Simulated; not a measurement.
## Al2O3 (R-3c): V_Al-H, q = −2

Wanted: the geometry of V_Al-H at charge −2 in Al2O3 (R-3c), and the states that it brings. We take a cell of 80 host atoms with 1 Al taken out and 1 H put in.

Calculated with an electronic-structure code; plane-wave PAW DFT, PBEsol; relaxation and single points of a defect supercell at fixed charge in a uniform background.

**1. The starting structure**

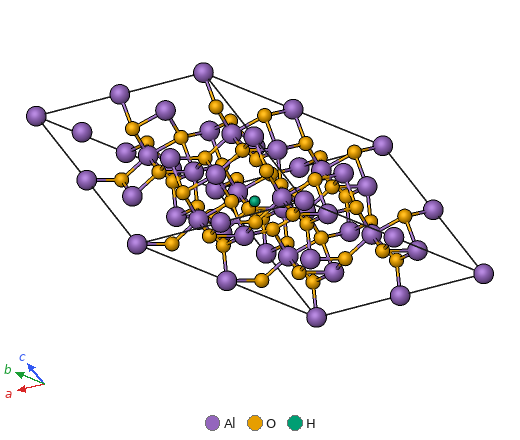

The cell as given, from a free direction (aluminium purple, oxygen orange, hydrogen teal). Bonds to atoms that aren't drawn are left out. Some periodic images of atoms are drawn too.

The cell holds 80 atoms: 31 Al, 48 O and 1 H. Its edges and angles: a = 10.278 Å, b = 10.278 Å, c = 10.278 Å, α = 55.3°, β = 55.3°, γ = 55.3°. It derives from Al2O3 (space group R-3c). Nearest the centre at fractional (0.426, 0.426, 0.426): H80 at 0.87 Å, O48 at 1.86 Å, O19 at 1.86 Å, O25 at 1.86 Å, O46 at 1.97 Å, O24 at 1.97 Å, O17 at 1.97 Å, Al1 at 2.66 Å. The cell carries charge −2.

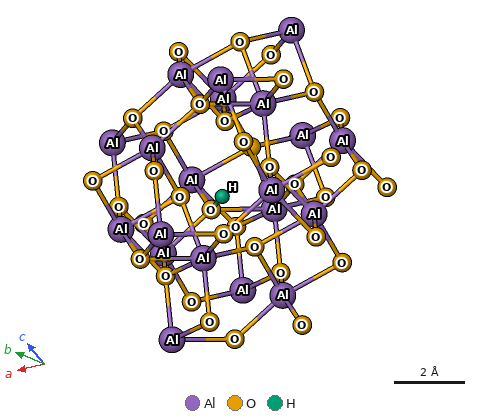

The atoms within 5 Å of the centre.

Screening for the image-charge correction: ε∞ = (3.29, 3.29, 3.26), ε0 = (9.66, 9.66, 11.75), from a response run on this crystal (DFPT, PBEsol) at that run's own cell.

The cell's shortest repeat is 9.5 Å.

**2. Geometry, PBEsol**

Each atom starts 0.05 Å or so off its site in a random direction. Forces are taken at one point at (¼, ¼, ¼). The cell holds 2 electrons more than the neutral one, with a uniform background that keeps it neutral on the whole.

qm2.relax/input.yaml reads:

```yaml
crystal:
  lattice:
    - [4.77330533, 2.75586912, 8.67524507]
    - [-4.77330533, 2.75586912, 8.67524507]
    - [0.0, -5.51173823, 8.67524507]
  atoms:
    - { symbol: Al, position: [0.3239766, 0.3239766, 0.3239766] }
    - { symbol: Al, position: [0.0739766, 0.0739766, 0.0739766] }
    - { symbol: Al, position: [0.1760234, 0.1760234, 0.1760234] }
    - { symbol: O, position: [0.22208415, 0.02791585, 0.375] }
    - { symbol: O, position: [0.47208415, 0.125, 0.27791585] }
    - { symbol: O, position: [0.02791585, 0.375, 0.22208415] }
    - { symbol: O, position: [0.375, 0.22208415, 0.02791585] }
    - { symbol: O, position: [0.125, 0.27791585, 0.47208415] }
    - { symbol: O, position: [0.27791585, 0.47208415, 0.125] }
    - { symbol: Al, position: [0.3239766, 0.3239766, 0.8239766] }
    - { symbol: Al, position: [0.4260234, 0.4260234, 0.9260234] }
    - { symbol: Al, position: [0.0739766, 0.0739766, 0.5739766] }
    - { symbol: Al, position: [0.1760234, 0.1760234, 0.6760234] }
    - { symbol: O, position: [0.22208415, 0.02791585, 0.875] }
    - { symbol: O, position: [0.47208415, 0.125, 0.77791585] }
    - { symbol: O, position: [0.02791585, 0.375, 0.72208415] }
    - { symbol: O, position: [0.375, 0.22208415, 0.52791585] }
    - { symbol: O, position: [0.125, 0.27791585, 0.97208415] }
    - { symbol: O, position: [0.27791585, 0.47208415, 0.625] }
    - { symbol: Al, position: [0.3239766, 0.8239766, 0.3239766] }
    - { symbol: Al, position: [0.4260234, 0.9260234, 0.4260234] }
    - { symbol: Al, position: [0.0739766, 0.5739766, 0.0739766] }
    - { symbol: Al, position: [0.1760234, 0.6760234, 0.1760234] }
    - { symbol: O, position: [0.22208415, 0.52791585, 0.375] }
    - { symbol: O, position: [0.47208415, 0.625, 0.27791585] }
    - { symbol: O, position: [0.02791585, 0.875, 0.22208415] }
    - { symbol: O, position: [0.375, 0.72208415, 0.02791585] }
    - { symbol: O, position: [0.125, 0.77791585, 0.47208415] }
    - { symbol: O, position: [0.27791585, 0.97208415, 0.125] }
    - { symbol: Al, position: [0.3239766, 0.8239766, 0.8239766] }
    - { symbol: Al, position: [0.4260234, 0.9260234, 0.9260234] }
    - { symbol: Al, position: [0.0739766, 0.5739766, 0.5739766] }
    - { symbol: Al, position: [0.1760234, 0.6760234, 0.6760234] }
    - { symbol: O, position: [0.22208415, 0.52791585, 0.875] }
    - { symbol: O, position: [0.47208415, 0.625, 0.77791585] }
    - { symbol: O, position: [0.02791585, 0.875, 0.72208415] }
    - { symbol: O, position: [0.375, 0.72208415, 0.52791585] }
    - { symbol: O, position: [0.125, 0.77791585, 0.97208415] }
    - { symbol: O, position: [0.27791585, 0.97208415, 0.625] }
    - { symbol: Al, position: [0.8239766, 0.3239766, 0.3239766] }
    - { symbol: Al, position: [0.9260234, 0.4260234, 0.4260234] }
    - { symbol: Al, position: [0.5739766, 0.0739766, 0.0739766] }
    - { symbol: Al, position: [0.6760234, 0.1760234, 0.1760234] }
    - { symbol: O, position: [0.72208415, 0.02791585, 0.375] }
    - { symbol: O, position: [0.97208415, 0.125, 0.27791585] }
    - { symbol: O, position: [0.52791585, 0.375, 0.22208415] }
    - { symbol: O, position: [0.875, 0.22208415, 0.02791585] }
    - { symbol: O, position: [0.625, 0.27791585, 0.47208415] }
    - { symbol: O, position: [0.77791585, 0.47208415, 0.125] }
    - { symbol: Al, position: [0.8239766, 0.3239766, 0.8239766] }
    - { symbol: Al, position: [0.9260234, 0.4260234, 0.9260234] }
    - { symbol: Al, position: [0.5739766, 0.0739766, 0.5739766] }
    - { symbol: Al, position: [0.6760234, 0.1760234, 0.6760234] }
    - { symbol: O, position: [0.72208415, 0.02791585, 0.875] }
    - { symbol: O, position: [0.97208415, 0.125, 0.77791585] }
    - { symbol: O, position: [0.52791585, 0.375, 0.72208415] }
    - { symbol: O, position: [0.875, 0.22208415, 0.52791585] }
    - { symbol: O, position: [0.625, 0.27791585, 0.97208415] }
    - { symbol: O, position: [0.77791585, 0.47208415, 0.625] }
    - { symbol: Al, position: [0.8239766, 0.8239766, 0.3239766] }
    - { symbol: Al, position: [0.9260234, 0.9260234, 0.4260234] }
    - { symbol: Al, position: [0.5739766, 0.5739766, 0.0739766] }
    - { symbol: Al, position: [0.6760234, 0.6760234, 0.1760234] }
    - { symbol: O, position: [0.72208415, 0.52791585, 0.375] }
    - { symbol: O, position: [0.97208415, 0.625, 0.27791585] }
    - { symbol: O, position: [0.52791585, 0.875, 0.22208415] }
    - { symbol: O, position: [0.875, 0.72208415, 0.02791585] }
    - { symbol: O, position: [0.625, 0.77791585, 0.47208415] }
    - { symbol: O, position: [0.77791585, 0.97208415, 0.125] }
    - { symbol: Al, position: [0.8239766, 0.8239766, 0.8239766] }
    - { symbol: Al, position: [0.9260234, 0.9260234, 0.9260234] }
    - { symbol: Al, position: [0.5739766, 0.5739766, 0.5739766] }
    - { symbol: Al, position: [0.6760234, 0.6760234, 0.6760234] }
    - { symbol: O, position: [0.72208415, 0.52791585, 0.875] }
    - { symbol: O, position: [0.97208415, 0.625, 0.77791585] }
    - { symbol: O, position: [0.52791585, 0.875, 0.72208415] }
    - { symbol: O, position: [0.875, 0.72208415, 0.52791585] }
    - { symbol: O, position: [0.625, 0.77791585, 0.97208415] }
    - { symbol: O, position: [0.77791585, 0.97208415, 0.625] }
    - { symbol: H, position: [0.518791, 0.357068, 0.447435] }
  host:
    repeats: [2, 2, 2]
    atoms:
      - { symbol: Al, position: [0.6479532, 0.6479532, 0.6479532] }
      - { symbol: Al, position: [0.8520468, 0.8520468, 0.8520468] }
      # ... 8 more atoms of the perfect host
total_charge: -2
basis:
  ecutwfc: 420
  xc_grid: 2
hamiltonian:
  xc: pbesol
  pseudopotentials: { kind: paw, paw: { folder: soft_1 }, xc_functional: pbe }
kpoints:
  mp_grid: { grid: [1, 1, 1], shift: [0.25, 0.25, 0.25] }
scf:
  occupations: { method: fixed }
  max_iter: 60
output:
  forces: true
  charged_corrections:
    epsilon: [3.29, 3.29, 3.26]
    static_epsilon: [9.66, 9.66, 11.75]
    defect_position: [0.426023, 0.426023, 0.426023]
relax:
  f_tol: 0.02
  max_steps: 80
  random_displacement: { amplitude: 0.05, seed: 6040 }
checkpoint:
  write: "../qm2.relax.run"
  compress: false
  write_wavefunctions: true
  write_every: 100000
```

The run is started by

```bash
> dft run input.yaml --threads 4 --pin off --max-ram 7536MiB --backend cpu --events-out ev --progress --plain --runs-dir out
```

Numbers of over 12 decimals in the logs are rounded to 6 here.

Log:

```text
[... repeated set-up lines and file paths are left out, and long positions are rounded to six places ...]
Engine: dft, x86_64-unknown-linux-gnu
Pseudopotentials: kind: paw
Pseudopotential: Al, paw, valence charge 3, recommended cutoff 420 eV (normal), soft_1/Al.paw
Pseudopotential: O, paw, valence charge 6, recommended cutoff 420 eV (normal), soft_1/O.paw
Pseudopotential: H, paw, valence charge 1, recommended cutoff 420 eV (normal), soft_1/H.paw
Functional definition: PBEsol
  exchange = pbesol_x
  correlation = pbesol_c
Crystal: 80 atoms, lattice volume = 684.717 Å³
Basis set: ecut = 420 eV, 13355 PW (Γ), exchange–correlation on 144×144×144 points (8 copies of the dense FFT grid, shifted against one another)
Bands: 272, of which v1, the nominal top of the filled ones, is band 192 counted from 1 (191 counted from 0)
Symmetry: 1 space group operations
k-points: 1
Non-local potential: Al, projectors of the file, l = 0: 2, l = 1: 2, l = 2: 1
Non-local potential: O, projectors of the file, l = 0: 2, l = 1: 2, l = 2: 1
Non-local potential: H, projectors of the file, l = 0: 2, l = 1: 1
PAW form: soft (Blöchl's): semilocal exchange-correlation on the pseudo side does not see the compensation charge
PAW frozen core: Al, regenerated for the run's functional, and the local potential with it (the file was generated under x = pbe(κ = 0.804, μ = 0.219515), c = pbe(β = 0.066725))
PAW frozen core: O, regenerated for the run's functional, and the local potential with it (the file was generated under x = pbe(κ = 0.804, μ = 0.219515), c = pbe(β = 0.066725))
PAW one-centre angular grid: Al, 110 points (default); XC on 64 Gauss nodes
PAW one-centre angular grid: O, 110 points (default); XC on 64 Gauss nodes
PAW one-centre angular grid: H, 110 points (default); XC on 64 Gauss nodes
Initial density: superposition of atomic densities (chi_scale 0.1, normalization cell, long waves kept (reshape's long-wave potential 0.20 eV rms))
Initial wavefunctions: pseudopotential atomic-orbital guess
Functional: x = pbesol(κ = 0.804, μ = 0.123457), c = pbesol(β = 0.046)
SCF iter   1: F=—  HF=-43314.199369 eV  |F-HF|=—  |Δ(HF+E_count)|=         —  Δρ=1.08e-1  dr2=7.86e1  ethr=3.10e-3  ⟨swp⟩=5.0  Hψ=822  notcnv=0  defer=78
preconditioner: auto → Resta (q_TF=auto, 2.478 Å⁻¹)  ε∞=3.3  [insulator: Δε(μ)=5.436 eV  Ē_g=18.189 eV  n_scr=174 (ndim 8)  ℏωp=27.8 eV  f_vac=0.000  ε∞_Penn≈3.3]
SCF iter   2: F=—  HF=-43294.032773 eV  |F-HF|=—  |Δ(HF+E_count)|=    2.02e1  Δρ=4.11e-2  dr2=6.03e0  ethr=3.10e-3  ⟨swp⟩=3.0  Hψ=477  notcnv=0  defer=78
SCF iter   3: F=—  HF=-43292.758729 eV  |F-HF|=—  |Δ(HF+E_count)|=    1.27e0  Δρ=1.96e-2  dr2=1.63e0  ethr=1.57e-3  ⟨swp⟩=2.0  Hψ=282  notcnv=0  defer=78
SCF iter   4: F=—  HF=-43292.480845 eV  |F-HF|=—  |Δ(HF+E_count)|=   2.78e-1  Δρ=3.13e-3  dr2=4.70e-2  ethr=4.23e-4  ⟨swp⟩=2.0  Hψ=344  notcnv=0  defer=78
SCF iter   5: F=—  HF=-43292.475420 eV  |F-HF|=—  |Δ(HF+E_count)|=   5.42e-3  Δρ=1.09e-3  dr2=5.58e-3  ethr=1.23e-5  ⟨swp⟩=2.0  Hψ=431  notcnv=0  defer=78
SCF iter   6: F=—  HF=-43292.477586 eV  |F-HF|=—  |Δ(HF+E_count)|=   2.17e-3  Δρ=2.76e-4  dr2=4.23e-4  ethr=1.45e-6  ⟨swp⟩=2.0  Hψ=347  notcnv=0  defer=78
SCF iter   7: F=—  HF=-43292.477768 eV  |F-HF|=—  |Δ(HF+E_count)|=   1.82e-4  Δρ=1.56e-4  dr2=1.21e-4  ethr=1.10e-7  ⟨swp⟩=2.0  Hψ=389  notcnv=0  defer=78
SCF iter   8: F=-43292.477756 eV  HF=-43292.477755 eV  |F-HF|=8.42e-7  |Δ(HF+E_count)|=   1.36e-5  Δρ=3.04e-5  dr2=6.35e-6  ethr=2.60e-9  ⟨swp⟩=3.0  Hψ=1000  notcnv=0
SCF 1 converged in 8 iterations: F = -43292.477756 eV  dr2 = 6.35e-6
  greatest PAW one-centre occupation: 0.860 electrons in one spin orbital (limit 2), on the O atom at site 24 (counted from 0), in its partial waves of l = 0
relax step   1: F+E_penalty+E_count = -43292.47775560 eV  Δ(F+E_penalty+E_count) = +0.000e0 eV  max|allowed force component| = 4.106e0 eV/Å  Δτ_max = 0.0000 Å  (8 SCF iters, dr2 threshold 1.00e-5 eV, accepted)
[... the SCF cycles and remarks between the steps are left out from here to the last step ...]
relax step   2: F+E_penalty+E_count = -43295.68933098 eV  Δ(F+E_penalty+E_count) = -3.212e0 eV  max|allowed force component| = 2.572e0 eV/Å  Δτ_max = 0.1830 Å  (6 SCF iters, dr2 threshold 1.00e-4 eV, accepted)
relax step   3: F+E_penalty+E_count = -43297.02341929 eV  Δ(F+E_penalty+E_count) = -1.334e0 eV  max|allowed force component| = 1.147e0 eV/Å  Δτ_max = 0.1956 Å  (6 SCF iters, dr2 threshold 1.00e-4 eV, accepted)
relax step   4: F+E_penalty+E_count = -43297.17592437 eV  Δ(F+E_penalty+E_count) = -1.525e-1 eV  max|allowed force component| = 9.760e-1 eV/Å  Δτ_max = 0.1067 Å  (5 SCF iters, dr2 threshold 1.00e-4 eV, accepted)
relax step   5: F+E_penalty+E_count = -43297.23612623 eV  Δ(F+E_penalty+E_count) = -6.020e-2 eV  max|allowed force component| = 1.761e-1 eV/Å  Δτ_max = 0.0504 Å  (5 SCF iters, dr2 threshold 1.00e-4 eV, accepted)
relax step   6: F+E_penalty+E_count = -43297.24157513 eV  Δ(F+E_penalty+E_count) = -5.449e-3 eV  max|allowed force component| = 9.301e-2 eV/Å  Δτ_max = 0.0454 Å  (5 SCF iters, dr2 threshold 1.94e-6 eV, accepted)
relax step   7: F+E_penalty+E_count = -43297.24333945 eV  Δ(F+E_penalty+E_count) = -1.764e-3 eV  max|allowed force component| = 1.350e-2 eV/Å  Δτ_max = 0.0199 Å  (5 SCF iters, dr2 threshold 5.41e-7 eV, accepted)
iter 1 solved again at ethr=2.41e-11 eV; its pass at ethr=3.10e-3 eV (dr2=9.24e-8 eV) is discarded
SCF iter   1: F=—  HF=-43297.243332 eV  |F-HF|=—  |Δ(HF+E_count)|=         —  Δρ=4.33e-6  dr2=9.29e-8  ethr=2.41e-11  ⟨swp⟩=1.0  Hψ=618  notcnv=0  defer=73
SCF iter   2: F=-43297.243339 eV  HF=-43297.243339 eV  |F-HF|=4.22e-9  |Δ(HF+E_count)|=   7.01e-6  Δρ=1.40e-6  dr2=1.40e-8  ethr=2.41e-11  ⟨swp⟩=4.0  Hψ=679  notcnv=0
SCF 8 converged in 2 iterations: F = -43297.243339 eV  dr2 = 1.40e-8
relax step   8: F+E_penalty+E_count = -43297.24333949 eV  Δ(F+E_penalty+E_count) = -3.886e-8 eV  max|allowed force component| = 1.345e-2 eV/Å  Δτ_max = 0.0000 Å  (2 SCF iters, accepted)
NSCF: frozen V_eff on 1 k-points
the band table was solved once a step of the walk had ended and its energy, with any forces and stress, was formed, with the checks that follow a solve (1419 applications of the Hamiltonian). They found nothing against the state; [...]
SCF converged after 2 iterations
Free energy (F): -43297.243339 eV
Harris-Foulkes:  -43297.243339 eV  (|F-HF|=4.22e-9)
Internal energy: -43297.243339 eV  (E = F + TS)
E sigma→0 (E₀):  -43297.243339 eV
Fermi energy:    7.881991 eV
--- Per-component energies (eV) ---
  E_band       = 377.674126
  E_kinetic    = 9107.599371
  E_local      = -15864.484850  (includes V_loc(G=0)·N_el)
  E_nonlocal   = 2826.874105
  E_hartree    = 5976.506045
  E_xc         = -4667.110411
  E_vxc        = -5416.559680  (∫ρ·V_xc dr)
  E_paw        = -21727.810492  (= ΣΔE_a)
  E_vpaw       = -2228.804876  (= ΣTr[D̂ρ^β])
  E_aug_tail   = 0.037257  (compensation charges beyond the density's cutoff)
  E_ewald      = -18951.141495
  E_core_change = 2.287131  (= ΣΔE_core)
  E_smearing   = -0.000000  (= −TS)
  E_closure    = 0.000000  (closes the sum)
  E_deformation_potential = -36.479817  (in the stress; not in F)
  Σ components = -43297.243339   (vs F -43297.243339, Δ=0.00e0)
--- Forces (eV/Å), atoms counted from 1 ---
  atom   1  Al    -0.00062616    -0.00146246    -0.00205246
  atom   2  Al    -0.00036987    -0.00014484     0.00032639
  [... 14 atoms left out ...]
  atom  17  O     -0.00177334    -0.00176402    -0.00166647
  [... 1 atom left out ...]
  atom  19  O     -0.00097864    -0.00083761    -0.00112472
  [... 4 atoms left out ...]
  atom  24  O     -0.00243645     0.00211105    -0.00435171
  atom  25  O      0.00674871    -0.00180034    -0.00555866
  [... 20 atoms left out ...]
  atom  46  O     -0.00262931     0.00271519    -0.00274205
  [... 1 atom left out ...]
  atom  48  O     -0.01345124     0.00297627     0.00374454
  [... 3 atoms left out ...]
  atom  52  Al     0.00272290    -0.00087138    -0.00264744
  [... 9 atoms left out ...]
  atom  62  Al     0.00003874     0.00251673     0.00021341
  [... 17 atoms left out ...]
  atom  80  H      0.00642128    -0.00608038     0.00370037
  max |Σ_I F_I| component: 1.34e-5 eV/Å
--- Charged-cell corrections in eV (Makov–Payne, q = -2.000 e, ε = [9.660, 9.660, 11.750]) ---
  F (periodic)     = -43297.243339  (uncorrected; the corrections below are reported, never added to it)
  E_corr1          = +0.915199  (monopole, q²α_M/2ε̄L, of the cell on which ε is isotropic)
  F Makov-Payne    = -43296.328141  (F + E_corr1; no measured alignment; for a localised charge, not one spread in a band: unchecked)
  no potential alignment in this run, which stands beside a crystal: run the host's input off dft write-host-input, and read the two finished runs by dft place-levels (neither reads a slab, a wire or a sheet, whose cell leaves a vacuum)
--- Band table (eV) ---
  k-point 0: bands = ["-11.9129", "-11.5261", "-11.1834", "-10.9054", [... 264 left out ...] "20.3532", "20.3716", "20.4100", "20.4490"]
--- Relaxed structure (8 steps of the walk, 8 accepted, 0 SCFs on fresh bases) ---
  F+E_penalty+E_count = -43297.24333949 eV   max|allowed force component| = 1.345e-2 eV/Å
  atoms:
    - { symbol: Al, position: [0.331882, 0.331907, 0.331512] }
    - { symbol: Al, position: [0.073259, 0.074895, 0.073482] }
    [... 14 atoms left out ...]
    - { symbol: O, position: [0.370642, 0.208250, 0.533555] }
    [... 1 atom left out ...]
    - { symbol: O, position: [0.268907, 0.476293, 0.635653] }
    [... 4 atoms left out ...]
    - { symbol: O, position: [0.208574, 0.532796, 0.369791] }
    - { symbol: O, position: [0.479390, 0.633416, 0.268316] }
    [... 20 atoms left out ...]
    - { symbol: O, position: [0.533595, 0.369551, 0.209976] }
    [... 1 atom left out ...]
    - { symbol: O, position: [0.627319, 0.280271, 0.469946] }
    [... 3 atoms left out ...]
    - { symbol: Al, position: [0.564002, 0.082621, 0.570687] }
    [... 9 atoms left out ...]
    - { symbol: Al, position: [0.565049, 0.565730, 0.092825] }
    [... 17 atoms left out ...]
    - { symbol: H, position: [0.525799, 0.386621, 0.454507] }
```

The job ended after 67 s (4 threads of Intel Xeon Platinum 8259CL at 2.50GHz (Skylake/Cascade Lake), shared host; peak memory 1.4 GiB; 3.8 min of CPU time).

Step by step:

| step | energy less that of the first step (eV) | largest force component (eV/Å) |
| --- | --- | --- |
| 1 | 0.0000 | 4.1063 |
| 2 | -3.2116 | 2.5719 |
| 3 | -4.5457 | 1.1472 |
| 4 | -4.6982 | 0.9760 |
| 5 | -4.7584 | 0.1761 |
| 6 | -4.7638 | 0.0930 |
| 7 | -4.7656 | 0.0135 |
| 8 | -4.7656 | 0.0135 |

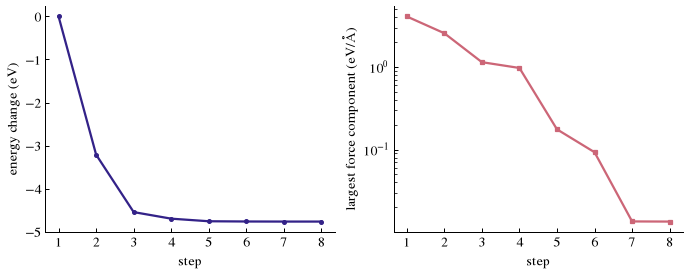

Energy and largest force along the relaxation.

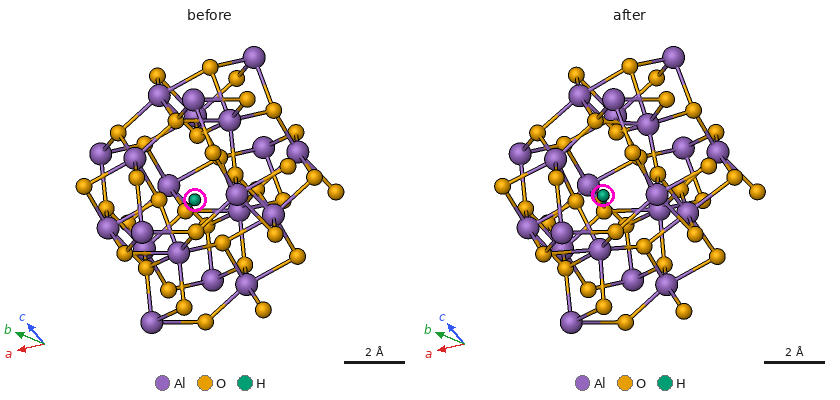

Before and after: the atoms that start within 5 Å of the centre. H80, which moves most, is ringed if it is among them.

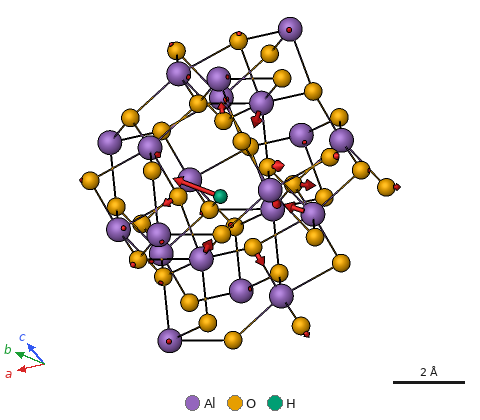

Displacements in the relaxation from the typed sites near the centre, exaggerated, the mean shift taken out; the longest in the cell stands for 0.40 Å.

The atoms that moved most (Å, from the sites as typed, ahead of the random displacement, the mean shift of all atoms taken out):

| atom | dx | dy | dz | length |
| --- | --- | --- | --- | --- |
| H80 | -0.103 | 0.060 | 0.377 | 0.395 |
| Al1 | 0.004 | 0.000 | 0.201 | 0.201 |
| Al32 | 0.150 | 0.079 | 0.020 | 0.171 |
| Al62 | 0.001 | -0.153 | 0.013 | 0.154 |
| O24 | -0.083 | 0.003 | -0.122 | 0.147 |
| O17 | 0.050 | -0.083 | -0.110 | 0.147 |
| O46 | 0.058 | 0.065 | -0.105 | 0.136 |
| O25 | -0.001 | 0.094 | 0.052 | 0.107 |

The largest force component ends at 0.0135 eV/Å, within the tolerance of 0.02 eV/Å. The energy fell by 4.77 eV, counted from the randomly displaced start.

Neighbours of the ideal centre at the end:

| atom | distance (Å) |
| --- | --- |
| H80 | 1.018 |
| O48 | 1.870 |
| O25 | 1.965 |
| O19 | 1.969 |
| O46 | 2.106 |
| O17 | 2.116 |
| O24 | 2.119 |
| Al1 | 2.453 |

Neighbours of the added atoms: H80: O48 1.00, O25 2.11, O19 2.21 Å.

(Continued in part 2 of 2.)

[Logs are printed without paths, hosts, clocks, repeated set-up lines and the standing remarks that a program may print on its own settings, such as how far it seeks lower states.]

[Hosts, paths, dates, database ids (printed as entryN), source tags and the programs' standing remarks are cut or masked in the printed files.]

[A defect's name tells the site on which it was built; relaxed atoms can leave that site.]

[For some hosts the program warned that the k-mesh of the response run may be too coarse for force constants and the static dielectric constant; such warnings are not shown here.]
